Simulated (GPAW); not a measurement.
# A GW chain in GPAW: TePb (Fm-3m), part 2 of 2

Wanted: ground state, empty states, screening and self-energy for TePb (Fm-3m).

GPAW 26.7.0; PBE and many-body steps on it, plane waves. Known limits of the many-body steps: not at the basis limit; model gap, bands may invert with spin-orbit coupling; no spin-orbit coupling; coarse k mesh.

So far. Step 3 (Bands along the symmetry lines): The gap is 0.693 eV, as in the run before at this level. Step 4 (Empty states on the mesh, 4×4×4 mesh, 805 bands): On this mesh the gap is 0.693 eV.

## (5) Screening and self-energy, 4×4×4 mesh, 369 bands, screening to 180 eV

G0W0 replaces the xc potential by the self-energy, built once from these orbitals. Only a window of levels is corrected, while the sums run over the empty bands that the input names.

This step: G0W0 on PBE, plane waves, PAW.

Input file run.py:

```python
import json
import numpy as np
from gpaw.mpi import world
from gpaw.response.g0w0 import G0W0

gw = G0W0('full.gpw',
    filename='gw',
    kpts=[0, 7],
    bands=(8, 12),
    ecut=180,
    nbands=369,
    integrate_gamma='WS',
    ppa=True)
gw.calculate()
res = {mode: {k: v for k, v in r.items() if k != 'sigma_eskwn'}
       for mode, r in gw.all_results.items()}

if world.rank == 0:
    with open('result.json', 'w') as f:
        json.dump(res, f, default=lambda x: x.tolist())
```

Started as:

```console
$ mpirun -n 4 gpaw python run.py
```

Numbers of over 12 decimals in the logs are rounded to 6 here.

The log of the run:

```text
Using integrator: PointIntegrator
FrequencyGridDescriptor(from 0.000+0.000j to 0.000+27.211j eV, 2 points)
Nonperiodic BCs:  [False False False]
Using integrator: PointIntegrator
FrequencyGridDescriptor(from 0.000+0.000j to 0.000+27.211j eV, 2 points)
Nonperiodic BCs:  [False False False]
  ___  _ _ _
 |   || | | |
 | | || | | |
 |__ ||_____|
 |___|

BZ k-points: Symmetries present (total): 48

  [... matrices ...]
64 k-points: 4 x 4 x 4 Monkhorst-Pack grid + [1/8,1/8,1/8]
8 k-points in the irreducible part of the Brillouin zone
       k-points in crystal coordinates                weights
   0:     0.00000000    0.00000000    0.00000000          1/64
   1:     0.25000000    0.25000000    0.00000000          6/64
   2:     0.25000000    0.25000000    0.25000000          8/64
   3:     0.50000000    0.25000000   -0.25000000          6/64
   4:     0.50000000    0.25000000    0.25000000         12/64
   5:     0.50000000    0.50000000    0.00000000          3/64
   6:     0.50000000    0.50000000    0.25000000         24/64
   7:     0.50000000    0.50000000    0.50000000          4/64

Distributing spins, k-points and bands (1 x 2 x 4) over 4 processes
Number of blocks: 1

Quasi particle states:
k-points (IBZ indices): [0, 7]
Band range: (8, 12)
  [... matrices ...]
Computational parameters:
Plane wave cut-off: 180 eV
Number of bands: 369
Coulomb cutoff: None
Broadening: 0.1 eV

fxc modes: GW
Kernel: RPA
Using Godby-Needs plasmon-pole approximation:
  Fitting energy: i*E0, E0 = 1.000 Hartree
Summing all q:

Calculating screened Coulomb potential
No Coulomb truncation
FrequencyGridDescriptor(from 0.000+0.000j to 0.000+27.211j eV, 2 points)
Removing empty qpoint cache files...

Calculating chi0 body with:
    Ground state adapter containing:
    Number of spins: 1
    Number of kpoints: 64
    Number of irreducible kpoints: 8
    Number of completely occupied states: 10
    Number of partially occupied states: 10
    Occupied states memory: 2.109375 M / cpu

    Linear response parametrization:
    q_c: [0.0, 0.0, 0.0]
    Number of frequency points: 2
    Planewave cutoff: 180.0
    Number of bands: 369
    Number of planewaves: 339
    Broadening (eta): 1e-06
    comm.size: 4
    kncomm.size: 4
    blockcomm.size: 1

    Memory estimate of potentially large arrays:
        chi0_wGG: 3.507111 M / cpu
Integrating chi0 body.

Symmetries of q_c:
    Direct symmetries (Uq -> q): 48
    Indirect symmetries (TUq -> q): 0
In total 48 allowed symmetries.

  [... matrices ...]
8 groups of equivalent kpoints. 87.5% reduction.

Integral kind: response function
Integrating chi0 head and wings.

Symmetries of q_c:
    Direct symmetries (Uq -> q): 48
    Indirect symmetries (TUq -> q): 0
In total 48 allowed symmetries.

  [... matrices ...]
8 groups of equivalent kpoints. 87.5% reduction.

Integral kind: response function wings

Calculating chi0 body with:
    Ground state adapter containing:
    Number of spins: 1
    Number of kpoints: 64
    Number of irreducible kpoints: 8
    Number of completely occupied states: 10
    Number of partially occupied states: 10
    Occupied states memory: 2.109375 M / cpu

    Linear response parametrization:
[... the further q-points ...]

Results:
f:      Occupation numbers
eps:     KS-eigenvalues [eV]
vxc:     KS vxc [eV]
exx:     Exact exchange [eV]
sigma:   Self-energies [eV]
dsigma:  Self-energy derivatives
Z:       Renormalization factors
qp:      QP-energies [eV]

k-point 0 (0): (0.000, 0.000, 0.000)                GW
band       f     eps     vxc     exx   sigma  dsigma       Z      qp
                                                                   GW
   8   1.000   4.304 -13.261 -15.247   1.344  -0.292   0.774   3.808
   9   1.000   4.304 -13.261 -15.247   1.344  -0.292   0.774   3.808
  10   0.000   9.720 -12.873  -8.253  -4.624  -0.295   0.772   9.718
  11   0.000   9.720 -12.873  -8.253  -4.624  -0.295   0.772   9.718

k-point 1 (7): (0.500, 0.500, 0.500)                GW
band       f     eps     vxc     exx   sigma  dsigma       Z      qp
                                                                   GW
   8   1.000   4.768 -13.770 -15.516   1.111  -0.285   0.778   4.274
   9   1.000   5.697 -14.481 -15.155   0.239  -0.269   0.788   5.354
  10   0.000   6.389 -11.263  -8.147  -3.338  -0.255   0.797   6.212
  11   0.000   6.914 -11.613  -8.514  -3.335  -0.260   0.793   6.727
```

Run time: 2.5 min. Hardware: 4 MPI ranks of AMD EPYC 9R45, shared host; peak memory 1.7 GiB.

This step gave:

- G0W0 gap on the points computed: 0.8585 eV
- least direct G0W0 gap on the computed points: 0.8585 eV
- Z at the valence top: 0.7882
- Z at the conduction bottom: 0.7971
- starting gap on the mesh: 0.6927 eV
- k of the valence top: 0.5, 0.5, 0.5
- k of the conduction bottom: 0.5, 0.5, 0.5

The gap on the mesh goes from 0.69 eV to 0.86 eV, a correction of +0.17 eV.

Limits: finite bands, cutoff and mesh; model gap, bands may invert with spin-orbit coupling; no spin-orbit coupling; coarse k mesh. v1 is the top filled band, c1 the lowest empty one. The levels before and after the correction (eV, zero at the valence-band top of each column):

```tsv
	conduction bottom	valence top
Kohn-Sham	0.69	0.00
G0W0	0.86	0.00
```

```tsv
	level	energy (eV)
Kohn-Sham	(0.5 0.5 0.5) v2	-0.928
Kohn-Sham	(0.5 0.5 0.5) v1	0.000
Kohn-Sham	(0.5 0.5 0.5) c1	0.693
Kohn-Sham	(0.5 0.5 0.5) c2	1.217
G0W0	(0.5 0.5 0.5) v2	-1.080
G0W0	(0.5 0.5 0.5) v1	0.000
G0W0	(0.5 0.5 0.5) c1	0.858
G0W0	(0.5 0.5 0.5) c2	1.373
```

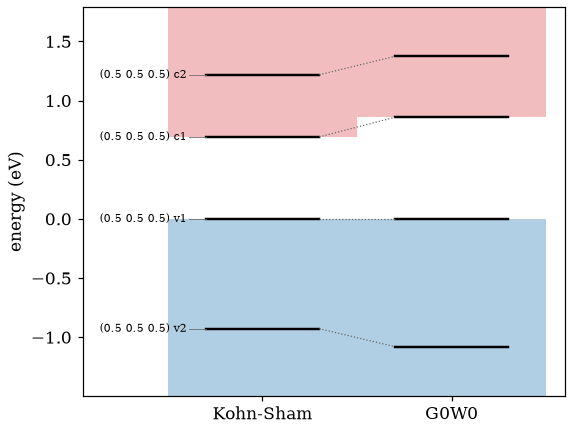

Levels before and after the correction. Shaded: valence and conduction bands.

## (6) Where the time went

Times are wall times on 4 MPI ranks of AMD EPYC 9R45, shared host, good to a factor of about two.

```tsv
step	time	share	memory (GiB)
ground state	3.8 s	2 %	0.61
bands along the symmetry lines	5.2 s	3 %	0.72
empty states on the mesh	6.6 s	4 %	1.5
screening and self-energy	2.5 min	91 %	1.7
```

## (7) What came out

- PBE gap: 0.69 eV, direct
- G0W0 gap on the mesh: 0.86 eV
- GW settings: 4×4×4 mesh, 369 bands, screening to 180 eV, Godby-Needs plasmon pole
- known limits: not at the basis limit; model gap, bands may invert with spin-orbit coupling; no spin-orbit coupling; coarse k mesh

What this shows: G0W0 moves the gap on the mesh from 0.69 eV to 0.86 eV (+0.17 eV), with Z of 0.79 and 0.80 at the edges. Only 2 of the mesh's irreducible points were corrected, so a valley elsewhere could overtake. The dearest step here is «screening and self-energy». Against experiment, by G0W0@PBE: the gap of 0.86 eV lies +0.67 eV from the measured 0.19 eV (electronic, 4 K, quoted 2008); the gap of 0.86 eV lies +0.49 eV from the measured 0.37 eV (transport, 2015); the direct gap of 0.86 eV lies +0.54 eV from the measured 0.32 eV (direct, 300 K, quoted 2017). An exciton line or allowed optical edge lies below the quasiparticle gap by the binding energy; a forbidden edge can push the onset above it. The calculation has static nuclei and no excitons; a measured gap holds zero-point and thermal motion, which in such lone-pair compounds can raise it as well as lower it. With atoms this heavy the missing spin-orbit coupling can matter too. Bands and cutoff are finite, so the gap is not at the basis limit. The miss can reach some tenths of an eV and take either sign; the mesh is an error of its own. These stock PAW sets were not made for GW; the filled d or f shell of Te lies in the frozen core, which bears on start and correction. In the G0W0 run levels were corrected at 2 k points alone, so a gap called «on the mesh» is the least over those, and an edge elsewhere would be missed. The 4×4×4 mesh is coarse for this cell, which bears on the long-range parts of exchange and screening. Where an edge is built on 6p states of lead, bismuth or thallium, scalar-relativistic gaps usually stand too wide, by a few tenths to over one eV. With atoms this heavy and so narrow a gap, spin-orbit coupling can invert the bands. These scalar-relativistic gaps are then model values, not to be set against experiment, and a spin-orbit change taken from DFT can't simply be added.

[Paths, hosts, dates, memory and timing lines, banners, echoed tables and standing remarks are left out of the program output.]

[Logs are printed without paths, hosts, clocks, repeated set-up lines and the standing remarks that a program may print on its own settings, such as how far it seeks lower states.]

[Runs of the session that timed out or met a known fault of the program may be left out.]

[Hosts, paths, dates, database ids (printed as entryN), source tags and the programs' standing remarks are cut or masked in the printed files.]
